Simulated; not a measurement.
## Collinear magnetic orders of EuCoGe3

Aim: find out whether EuCoGe3 carries moments, and which collinear order costs least.

Program: an electronic-structure code. Level of theory: PBE with U = 6 eV on Eu f; plane-wave spin-polarised DFT, collinear, PAW, self-consistent single point; PAW set soft_1. Results are calculated unless marked as measured.

### Step 1. Set-up

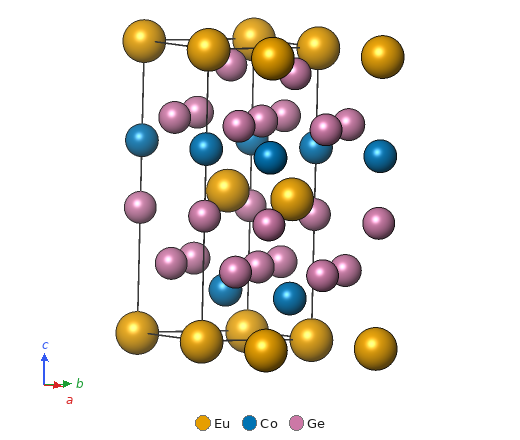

The cell as given, slightly off an axis (europium orange, cobalt blue, germanium pink). 2×1×1 cells are drawn. This picture shows the conventional cell, with its axes. Some periodic images of atoms are drawn too.

### Step 2. Run 1 (ferro ++)

The density is converged from the given moments; the state reached depends on that start.

All moments start parallel, the simplest order.

input.yaml reads:

```yaml
crystal:
  lattice:
    - [-2.1443181821, 2.1443181821, 4.9292683347]
    - [2.1443181821, -2.1443181821, 4.9292683347]
    - [2.1443181821, 2.1443181821, -4.9292683347]
  atoms:
    - { symbol: Eu, position: [0.99712673, 0.99712673, 0.0], spin: 7.0 }
    - { symbol: Co, position: [0.65732027, 0.65732027, 0.0], spin: 2.0 }
    - { symbol: Ge, position: [0.42741127, 0.42741127, 0.0] }
    - { symbol: Ge, position: [0.75062285, 0.25062285, 0.5] }
    - { symbol: Ge, position: [0.25062285, 0.75062285, 0.5] }
magnetization:
  spin_polarized: true
kpoints:
  mp_grid: { grid: [10, 10, 10] }
hamiltonian:
  xc: pbe
  hubbard: { sites: [{ species: Eu, l: f, u_eff: 6.0 }] }
  pseudopotentials: { kind: paw, paw: { folder: soft_1 } }
scf:
  occupations: { method: fermi_dirac, width: 0.05 }
  lower_state_search: "off"
checkpoint:
  write: ground.run
  compress: false
  write_wavefunctions: false
  write_every: 100000
```

Run with:

```console
$ dft run input.yaml --threads 4 --pin off --max-ram 8192MiB --backend cpu --events-out ev --progress --plain --runs-dir out
```

Numbers of over 12 decimals in the logs are rounded to 6 here.

Output:

```text
Eu: projections on atomic orbitals take those of the free atom [Kr 4d10] 4f7 5s2 5p6 5d0 6s2, of charge +0.00 (hamiltonian.pseudopotentials.projection_atoms); the dataset's partial waves leave at most 1.1e-3 of an orbital's norm unspanned inside its sphere
Co: projections on atomic orbitals take those of the free atom [Ne] 3s2 3p6 3d7 4s2, of charge +0.00 (hamiltonian.pseudopotentials.projection_atoms); the dataset's partial waves leave at most 1.3e-6 of an orbital's norm unspanned inside its sphere
Ge: projections on atomic orbitals take those of the free atom [Ar] 3d10 4s2 4p2, of charge +0.00 (hamiltonian.pseudopotentials.projection_atoms); the dataset's partial waves leave at most 1.4e-6 of an orbital's norm unspanned inside its sphere
Engine: dft, aarch64-unknown-linux-gnu
Pseudopotentials: kind: paw
Pseudopotential: Eu, paw, valence charge 17, recommended cutoff 420 eV (normal), soft_1/Eu.paw
Pseudopotential: Co, paw, valence charge 17, recommended cutoff 420 eV (normal), soft_1/Co.paw
Pseudopotential: Ge, paw, valence charge 14, recommended cutoff 420 eV (normal), soft_1/Ge.paw
Functional definition: PBE
  parameter kappa = 0.804
  parameter beta = 0.066725
  exchange = pbe_x(kappa = kappa, mu = beta*pi^2/3)
  correlation = pbe_c(beta = beta)
Crystal: 5 atoms, lattice volume = 90.661 Å³
Basis set: ecut = 420 eV, 1753 PW (Γ)
Bands: 51, of which v1, the nominal top of the filled ones, is band 38 counted from 1 (37 counted from 0)
Symmetry: 8 space group operations
Space group: I4mm (ITA 107), of the structure as read, at distance tolerance 4.5e-5 Å
Magnetic group: BNS 107.227 (UNI 887), of the structure as read, at distance tolerance 4.5e-5 Å
k-points: 102 of 1000 (time reversal used)
Non-local potential: Eu, projectors of the file, l = 0: 3, l = 1: 2, l = 2: 2, l = 3: 3
Non-local potential: Co, projectors of the file, l = 0: 3, l = 1: 2, l = 2: 3, l = 3: 1
Non-local potential: Ge, projectors of the file, l = 0: 2, l = 1: 2, l = 2: 3, l = 3: 1
PAW form: soft (Blöchl's): semilocal exchange-correlation on the pseudo side does not see the compensation charge
PAW one-centre angular grid: Eu, 590 points (default); XC on 64 Gauss nodes
PAW one-centre angular grid: Co, 590 points (default); XC on 64 Gauss nodes
PAW one-centre angular grid: Ge, 590 points (default); XC on 64 Gauss nodes
Initial density: superposition of atomic densities (chi_scale 0.1, normalization cell)
Starting moments: Σ|m| = 9 μB on 2 of 5 sites
Initial wavefunctions: pseudopotential atomic-orbital guess
Functional: x = pbe(κ = 0.804, μ = 0.219515), c = pbe(β = 0.066725)
SCF iter   1: F=—  HF=-26779.337111 eV  |F-HF|=—  |Δ(HF+E_count)|=         —  Δρ=2.01e-1 (↑1.88e-1 ↓2.01e-1)  dr2=2.28e1  dr2_m=2.67e1  M=7.554 μB ∫|m|=7.745 μB  β_m=0.30  ethr=3.10e-3  ⟨swp⟩=6.7  Hψ=35873  notcnv=0  defer=5
preconditioner: auto → Kerker (q_TF=auto, 2.649 Å⁻¹)  [metal: Δε(μ)=0.017 eV  Ē_g=18.346 eV  σ=0.050 eV  W_gap=0.08  n_scr=32 (ndim 8)  ℏωp=31.7 eV  f_vac=0.000  D(μ)=1.85/eV (n_scr^D=10)]
spin=Collinear: Kerker preconditioning applied to the charge; magnetization (m = ρ↑ − ρ↓) channel mixes plain (no charge-response kernel on spin).
SCF iter   2: F=—  HF=-26779.713312 eV  |F-HF|=—  |Δ(HF+E_count)|=   3.76e-1  Δρ=1.54e-1 (↑1.54e-1 ↓1.05e-1)  dr2=7.62e0  dr2_m=1.17e1  M=7.742 μB ∫|m|=8.111 μB  β_m=0.30  ethr=3.10e-3  ⟨swp⟩=3.5  Hψ=23347  notcnv=0  defer=979
SCF iter   3: F=—  HF=-26779.857651 eV  |F-HF|=—  |Δ(HF+E_count)|=   1.44e-1  Δρ=9.69e-2 (↑9.14e-2 ↓9.69e-2)  dr2=4.94e0  dr2_m=6.61e0  M=7.394 μB ∫|m|=7.661 μB  β_m=0.30  ethr=3.10e-3  ⟨swp⟩=3.0  Hψ=22372  notcnv=0  defer=972
SCF iter   4: F=—  HF=-26779.678167 eV  |F-HF|=—  |Δ(HF+E_count)|=   1.79e-1  Δρ=5.93e-2 (↑5.93e-2 ↓5.62e-2)  dr2=7.50e-1  dr2_m=2.49e0  M=7.378 μB ∫|m|=7.699 μB  β_m=0.30  ethr=3.10e-3  ⟨swp⟩=3.3  Hψ=18543  notcnv=0  defer=929
SCF iter   5: F=—  HF=-26779.906476 eV  |F-HF|=—  |Δ(HF+E_count)|=   2.28e-1  Δρ=5.25e-2 (↑5.13e-2 ↓5.25e-2)  dr2=9.20e-1  dr2_m=2.05e0  M=7.314 μB ∫|m|=7.587 μB  β_m=0.30  ethr=9.87e-4  ⟨swp⟩=3.3  Hψ=18480  notcnv=0  defer=943
SCF iter   6: F=—  HF=-26779.888562 eV  |F-HF|=—  |Δ(HF+E_count)|=   1.79e-2  Δρ=3.61e-2 (↑3.61e-2 ↓2.92e-2)  dr2=3.39e-1  dr2_m=8.11e-1  M=7.276 μB ∫|m|=7.566 μB  β_m=0.30  ethr=9.87e-4  ⟨swp⟩=2.9  Hψ=17877  notcnv=0  defer=962
SCF iter   7: F=—  HF=-26779.936172 eV  |F-HF|=—  |Δ(HF+E_count)|=   4.76e-2  Δρ=2.79e-2 (↑2.23e-2 ↓2.79e-2)  dr2=6.08e-2  dr2_m=5.15e-1  M=7.197 μB ∫|m|=7.459 μB  β_m=0.30  ethr=4.46e-4  ⟨swp⟩=2.4  Hψ=12353  notcnv=0  defer=925
SCF iter   8: F=—  HF=-26779.960215 eV  |F-HF|=—  |Δ(HF+E_count)|=   2.40e-2  Δρ=2.08e-2 (↑1.68e-2 ↓2.08e-2)  dr2=2.17e-2  dr2_m=2.91e-1  M=7.158 μB ∫|m|=7.406 μB  β_m=0.30  ethr=8.00e-5  ⟨swp⟩=2.4  Hψ=14900  notcnv=0  defer=917
SCF iter   9: F=—  HF=-26779.980970 eV  |F-HF|=—  |Δ(HF+E_count)|=   2.08e-2  Δρ=1.65e-2 (↑1.38e-2 ↓1.65e-2)  dr2=1.33e-2  dr2_m=1.88e-1  M=7.133 μB ∫|m|=7.367 μB  β_m=0.30  ethr=2.85e-5  ⟨swp⟩=1.6  Hψ=11095  notcnv=0  defer=917
Mixer restart at iter 9: flushing history
spin-set hold released at iteration 9 (site moments contracting): the magnetisation degrees of freedom join the quasi-Newton model from the next iteration; the mixer history was flushed
[...]
SCF iter  13: F=—  HF=-26780.023125 eV  |F-HF|=—  |Δ(HF+E_count)|=   9.39e-3  Δρ=3.32e-3 (↑3.32e-3 ↓1.74e-3)  dr2=1.15e-2  dr2_m=2.73e-3  M=6.926 μB ∫|m|=7.192 μB  β_m=0.58  ethr=1.89e-6  ⟨swp⟩=2.9  Hψ=21298  notcnv=0  defer=918
SCF iter  14: F=—  HF=-26780.021706 eV  |F-HF|=—  |Δ(HF+E_count)|=   1.42e-3  Δρ=1.85e-3 (↑1.85e-3 ↓6.30e-4)  dr2=1.71e-3  dr2_m=1.13e-3  M=6.948 μB ∫|m|=7.195 μB  β_m=0.46  ethr=1.89e-6  ⟨swp⟩=3.0  Hψ=19103  notcnv=0  defer=918
SCF iter  15: F=—  HF=-26780.020842 eV  |F-HF|=—  |Δ(HF+E_count)|=   8.65e-4  Δρ=3.38e-4 (↑3.38e-4 ↓1.31e-4)  dr2=7.03e-5  dr2_m=4.12e-5  M=6.940 μB ∫|m|=7.198 μB  β_m=0.65  ethr=1.89e-6  ⟨swp⟩=2.1  Hψ=17368  notcnv=0  defer=918
SCF iter  16: F=—  HF=-26780.020824 eV  |F-HF|=—  |Δ(HF+E_count)|=   1.82e-5  Δρ=2.22e-4 (↑1.86e-4 ↓2.22e-4)  dr2=1.18e-4  dr2_m=5.55e-7  M=6.939 μB ∫|m|=7.199 μB  β_m=0.82  ethr=9.25e-8  ⟨swp⟩=2.0  Hψ=17238  notcnv=0  defer=918
SCF iter  17: F=—  HF=-26780.020822 eV  |F-HF|=—  |Δ(HF+E_count)|=   1.87e-6  Δρ=1.28e-4 (↑9.68e-5 ↓1.28e-4)  dr2=3.78e-5  dr2_m=2.61e-7  M=6.939 μB ∫|m|=7.200 μB  β_m=0.69  ethr=9.25e-8  ⟨swp⟩=1.0  Hψ=9505  notcnv=0  defer=918
SCF iter  18: F=—  HF=-26780.020819 eV  |F-HF|=—  |Δ(HF+E_count)|=   2.69e-6  Δρ=2.50e-5 (↑2.50e-5 ↓4.34e-6)  dr2=7.34e-7  dr2_m=1.06e-7  M=6.939 μB ∫|m|=7.200 μB  β_m=0.84  ethr=4.98e-8  ⟨swp⟩=1.5  Hψ=9947  notcnv=0  defer=918
SCF iter  19: F=—  HF=-26780.020819 eV  |F-HF|=—  |Δ(HF+E_count)|=   4.85e-8  Δρ=1.29e-5 (↑1.29e-5 ↓9.15e-6)  dr2=4.24e-7  dr2_m=4.13e-9  M=6.939 μB ∫|m|=7.201 μB  β_m=0.92  ethr=9.66e-10  ⟨swp⟩=2.1  Hψ=13060  notcnv=0  defer=918
iter 20 met the thresholds in force, and the SCF goes on: an eigenvalue changes by 0.78 meV, over its tolerance of 0.50 meV (output.eigenvalues, Limitations)
SCF iter  20: F=-26780.020819 eV  HF=-26780.020819 eV  |F-HF|=1.85e-8  |Δ(HF+E_count)|=   1.39e-8  Δρ=2.95e-6 (↑2.40e-6 ↓2.95e-6)  dr2=2.04e-8  dr2_m=4.43e-10  M=6.939 μB ∫|m|=7.201 μB  β_m=0.96  ethr=1.32e-10  ⟨swp⟩=10.4  Hψ=42412  notcnv=0
SCF iter  21: F=-26780.020819 eV  HF=-26780.020819 eV  |F-HF|=1.26e-9  |Δ(HF+E_count)|=   1.64e-9  Δρ=9.29e-7 (↑9.29e-7 ↓5.31e-7)  dr2=1.20e-9  dr2_m=1.48e-10  M=6.939 μB ∫|m|=7.201 μB  ethr=2.69e-11  ⟨swp⟩=1.6  Hψ=23139  notcnv=0
SCF 1 converged in 21 iterations: F = -26780.020819 eV  dr2 = 1.20e-9
  greatest PAW one-centre occupation: 1.000 electrons in one spin orbital (limit 2), on the Co atom at site 1 (counted from 0), in its partial waves of l = 1
SCF converged after 21 iterations
an eigenvalue changed by more than its tolerance at an iteration that met the thresholds in force, so the SCF went on 1 time: the last check found none over its tolerance
Magnetization: 6.9387 μB (41.4694 up, 34.5306 down)
Absolute magnetization: 7.1972 μB (∫|ρ↑−ρ↓|, with the PAW one-centre terms)
Spin contamination: 0.0963 ħ² per cell (⟨S²⟩ above its minimum at these occupations)
Per-site moments (μB) at R_I (Å): [(6.853054, 1.282641), (-0.073427, 0.934959), (-0.00595386, 0.934959), (-0.00989251, 0.962477), (-0.00989251, 0.962477)]
Free energy (F): -26780.020819 eV
Harris-Foulkes:  -26780.020819 eV  (|F-HF|=1.26e-9)
Internal energy: -26780.004987 eV  (E = F + TS)
E sigma→0 (E₀):  -26780.012903 eV
Entropy (-TS):   -0.015832 eV (-3.166 meV/atom)
Fermi energy:    13.165582 eV
--- Per-component energies (eV) ---
  E_band       = -545.126638
  E_kinetic    = 872.907167
  E_local      = -11073.800954  (includes V_loc(G=0)·N_el)
  E_nonlocal   = 1762.993864
  E_hartree    = 5091.425377
  E_xc         = -458.364743
  E_vxc        = -491.223037  (∫ρ·V_xc dr)
  E_hubbard    = 0.269608  (on-site DFT+U / exact-exchange correction)
  E_vhub       = -20.285012  (the Hubbard potential's part of the band-sum identity)
  E_paw        = -14078.166246  (= ΣΔE_a)
  E_vpaw       = -1778.568923  (= ΣTr[D̂ρ^β])
  E_aug_tail   = 0.000047  (compensation charges beyond the density's cutoff)
  E_ewald      = -8897.269106
  E_smearing   = -0.015832  (= −TS)
  E_closure    = -0.000000  (closes the sum)
  Σ components = -26780.020819   (vs F -26780.020819, Δ=0.00e0)
Occupation matrices written to <dir>
```

It took 55 s on 4 threads of Arm Neoverse V2, shared host; peak memory 1.1 GiB; 3.5 min of CPU time.

Site moment by atom:

```tsv
atom	site moment (μB)
Eu1	6.85
Co2	-0.07
Ge3	-0.01
Ge4	-0.01
Ge5	-0.01
```

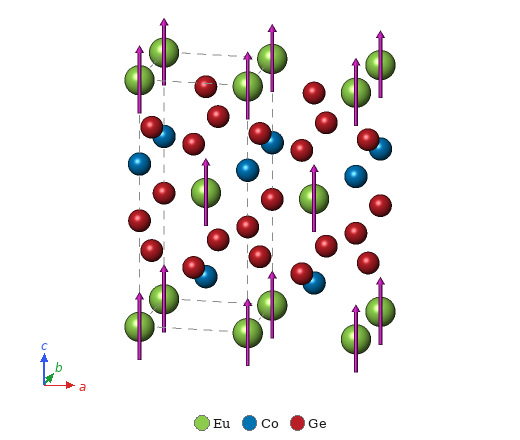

Site moment as arrows, the longest 6.85 μB. Up and down stand for the sign. Arrows give size and sign along the axis of quantisation, drawn up and down the page. 2×1×1 conventional cells are drawn. Some periodic images of atoms are drawn too.

The run ends ferromagnetic, with moments up to 6.85 μB; some typed moments fell under 0.15 μB.

### Step 3. Order 2, typed as antiferro q=(0,0,1/2) +−−+

Wavevectors q are in fractions of the reciprocal vectors of the first cell as typed.

Now an order with opposed moments, at the same cutoff and smearing.

This order needs a doubled cell of 10 atoms.

input.yaml, the sections that differ from step 2:

```yaml
crystal:
  lattice:
    - [-2.1443181821, 2.1443181821, 4.9292683347]
    - [2.1443181821, -2.1443181821, 4.9292683347]
    - [4.2886363642, 4.2886363642, -9.8585366694]
  atoms:
    - { symbol: Eu, position: [0.99712673, 0.99712673, 0.0], spin: 7.0 }
    - { symbol: Eu, position: [0.99712673, 0.99712673, 0.5], spin: -7.0 }
    - { symbol: Co, position: [0.65732027, 0.65732027, 0.0], spin: -2.0 }
    - { symbol: Co, position: [0.65732027, 0.65732027, 0.5], spin: 2.0 }
    - { symbol: Ge, position: [0.42741127, 0.42741127, 0.0] }
    - { symbol: Ge, position: [0.42741127, 0.42741127, 0.5] }
    - { symbol: Ge, position: [0.75062285, 0.25062285, 0.25] }
    - { symbol: Ge, position: [0.75062285, 0.25062285, 0.75] }
    - { symbol: Ge, position: [0.25062285, 0.75062285, 0.25] }
    - { symbol: Ge, position: [0.25062285, 0.75062285, 0.75] }
kpoints:
  mp_grid: { grid: [10, 10, 5] }
# magnetization, hamiltonian, scf, checkpoint: as in step 2
```

Output:

```text
[...]
Crystal: 10 atoms, lattice volume = 181.322 Å³
Basis set: ecut = 420 eV, 3527 PW (Γ)
Bands: 102, of which v1, the nominal top of the filled ones, is band 76 counted from 1 (75 counted from 0)
Symmetry: 4 space group operations
[...]
k-points: 93 of 500 (time reversal used)
[...]
Starting moments: Σ|m| = 18 μB on 4 of 10 sites
Starting magnetic order: antiferromagnet; a translation exchanges its spin sublattices: spin-degenerate at every k-point
[...]
SCF iter   1: F=—  HF=-53558.933222 eV  |F-HF|=—  |Δ(HF+E_count)|=         —  Δρ=1.93e-1 (↑1.93e-1 ↓1.93e-1)  dr2=4.42e1  dr2_m=5.26e1  M=0.000 μB ∫|m|=15.756 μB  β_m=0.30  ethr=3.10e-3  ⟨swp⟩=5.9  Hψ=33262  notcnv=0  defer=48
[...]
SCF iter  20: F=-53560.044254 eV  HF=-53560.044254 eV  |F-HF|=1.14e-8  |Δ(HF+E_count)|=   1.38e-8  Δρ=1.69e-6 (↑1.69e-6 ↓1.69e-6)  dr2=1.60e-8  dr2_m=4.58e-10  M=0.000 μB ∫|m|=14.333 μB  ethr=6.58e-11  ⟨swp⟩=11.1  Hψ=47265  notcnv=0
SCF 1 converged in 20 iterations: F = -53560.044254 eV  dr2 = 1.60e-8
[...]
SCF converged after 20 iterations
Magnetization: 0.0000 μB (76.0000 up, 76.0000 down)
Absolute magnetization: 14.3409 μB (∫|ρ↑−ρ↓|, with the PAW one-centre terms)
[...]
Per-site moments (μB) at R_I (Å): [(6.858641, 1.282641), (-6.858641, 1.282641), (-0.034894, 0.934959), (0.034894, 0.934959), (0.000963131, 0.934959), (-0.000963131, 0.934959), (2.595270527847723e-17, 0.962477), (-2.1720153750517392e-16, 0.962477), (-1.0705083380653932e-16, 0.962477), (-3.70187515014494e-17, 0.962477)]
Free energy (F): -53560.044254 eV
[...]
Internal energy: -53560.012971 eV  (E = F + TS)
E sigma→0 (E₀):  -53560.028613 eV
Entropy (-TS):   -0.031283 eV (-3.128 meV/atom)
Fermi energy:    13.166603 eV
[...]
Occupation matrices written to <dir>
```

Wall time 84 s (4 threads); peak memory 2.7 GiB; 5.6 min of CPU time.

Site moment by atom:

```tsv
atom	site moment (μB)
Eu1	6.86
Eu2	-6.86
Co3	-0.03
Co4	0.03
Ge5	0.00
Ge6	0.00
Ge7	0.00
Ge8	0.00
Ge9	0.00
Ge10	0.00
```

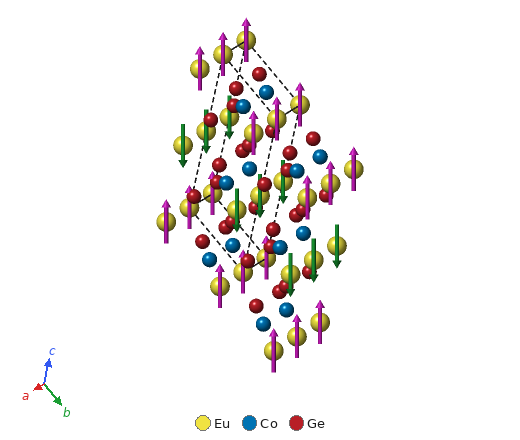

Site moment as arrows, the longest 6.86 μB. Up and down stand for the sign. Arrows give size and sign along the axis of quantisation, drawn up and down the page. The two directions have two colours. 2×2×1 cells are drawn. Some periodic images of atoms are drawn too.

The run ends antiferromagnetic, with moments up to 6.86 μB; some typed moments fell under 0.15 μB, 0.262 meV an atom below the first run in free energy.

### Step 4. Run 3 (antiferro q=(1/2,1/2,1/2) +−−+)

A self-consistent run from these starting moments shows which magnetic state they lead to.

The cell is doubled to 10 atoms to hold this order.

This run holds the same structure in another cell (a 5.787 → 11.575 Å, b 5.787 → 9.859 Å, c 11.575 → 4.289 Å, α 136.5 → 90.0°, β 136.5 → 68.3°, γ 63.2 → 31.6°).

input.yaml, the sections that differ from step 3:

```yaml
crystal:
  lattice:
    - [-4.2886363642, 4.2886363642, 9.8585366694]
    - [0.0, 0.0, 9.8585366694]
    - [0.0, 4.2886363642, 0.0]
  atoms:
    - { symbol: Eu, position: [0.0, 0.99712673, 0.0], spin: 7.0 }
    - { symbol: Eu, position: [0.5, 0.99712673, 0.0], spin: -7.0 }
    - { symbol: Co, position: [0.0, 0.65732027, 0.0], spin: -2.0 }
    - { symbol: Co, position: [0.5, 0.65732027, 0.0], spin: 2.0 }
    - { symbol: Ge, position: [0.0, 0.42741127, 0.0] }
    - { symbol: Ge, position: [0.5, 0.42741127, 0.0] }
    - { symbol: Ge, position: [0.0, 0.25062285, 0.5] }
    - { symbol: Ge, position: [0.5, 0.25062285, 0.5] }
    - { symbol: Ge, position: [0.5, 0.75062285, 0.5] }
    - { symbol: Ge, position: [0.0, 0.75062285, 0.5] }
kpoints:
  mp_grid: { grid: [5, 10, 10] }
# magnetization, hamiltonian, scf, checkpoint: as in step 3
```

Output:

```text
[...]
Free energy (F): -53560.045272 eV
[...]
Internal energy: -53560.013838 eV  (E = F + TS)
E sigma→0 (E₀):  -53560.029555 eV
Entropy (-TS):   -0.031434 eV (-3.143 meV/atom)
Fermi energy:    13.163884 eV
[...]
Occupation matrices written to <dir>
[key lines of the parts left out:]
SCF converged after 20 iterations
Magnetization: 0.0000 μB (76.0000 up, 76.0000 down)
```

Wall time 67 s (4 threads); peak memory 2 GiB.

Site moment by atom:

```tsv
atom	site moment (μB)
Eu1	6.86
Eu2	-6.86
Co3	-0.03
Co4	0.03
Ge5	0.01
Ge6	-0.01
Ge7	0.01
Ge8	-0.01
Ge9	0.01
Ge10	-0.01
```

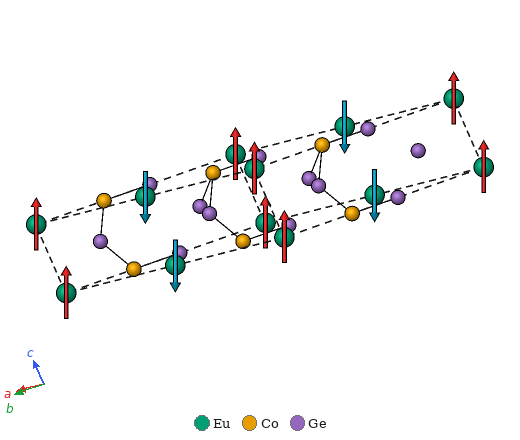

Site moment as arrows, the longest 6.86 μB. Up and down stand for the sign. Arrows give size and sign along the axis of quantisation, drawn up and down the page. The two directions have two colours. Some periodic images of atoms are drawn too.

The run ends antiferromagnetic, with moments up to 6.86 μB; some typed moments fell under 0.15 μB, 0.363 meV an atom below the first run in free energy.

### Step 5. Order 4, typed as antiferro q=(1/2,1/2,1/2) +−+−

The cell is doubled to 10 atoms to hold this order.

Edit input.yaml of step 4 so:

```diff
@@ -8,4 +8,4 @@
     - { symbol: Eu, position: [0.5, 0.99712673, 0.0], spin: -7.0 }
-    - { symbol: Co, position: [0.0, 0.65732027, 0.0], spin: -2.0 }
-    - { symbol: Co, position: [0.5, 0.65732027, 0.0], spin: 2.0 }
+    - { symbol: Co, position: [0.0, 0.65732027, 0.0], spin: 2.0 }
+    - { symbol: Co, position: [0.5, 0.65732027, 0.0], spin: -2.0 }
     - { symbol: Ge, position: [0.0, 0.42741127, 0.0] }
```

Output:

```text
[...]
Crystal: 10 atoms, lattice volume = 181.322 Å³
Basis set: ecut = 420 eV, 3497 PW (Γ), FFT grids on a1−a2−a3, a2, a3
Bands: 102, of which v1, the nominal top of the filled ones, is band 76 counted from 1 (75 counted from 0)
Symmetry: 8 space group operations
[...]
k-points: 63 of 500 (time reversal used)
[...]
Free energy (F): -53560.045272 eV
[...]
Internal energy: -53560.013838 eV  (E = F + TS)
E sigma→0 (E₀):  -53560.029555 eV
Entropy (-TS):   -0.031434 eV (-3.143 meV/atom)
Fermi energy:    13.163883 eV
[...]
Occupation matrices written to <dir>
[key lines of the parts left out:]
SCF converged after 20 iterations
Magnetization: 0.0000 μB (76.0000 up, 76.0000 down)
```

The job ended after 66 s (4 threads; peak memory 2 GiB).

The run ends antiferromagnetic, with moments up to 6.86 μB; some typed moments fell under 0.15 μB, 0.363 meV an atom below the first run in free energy.

(Part 1 of 2 ends here.)

[Logs and program files are shortened in this print: banners, set-up blocks, solver, clock and traceback lines can be left out without a mark of their own.]

[Logs are printed without paths, hosts, clocks, repeated set-up lines and the standing remarks that a program may print on its own settings, such as how far it seeks lower states.]

[Hosts, paths, dates, database ids (printed as entryN), source tags and the programs' standing remarks are cut or masked in the printed files.]

[Where a cell is said to come from a database of computed structures, the database is the Materials Project.]
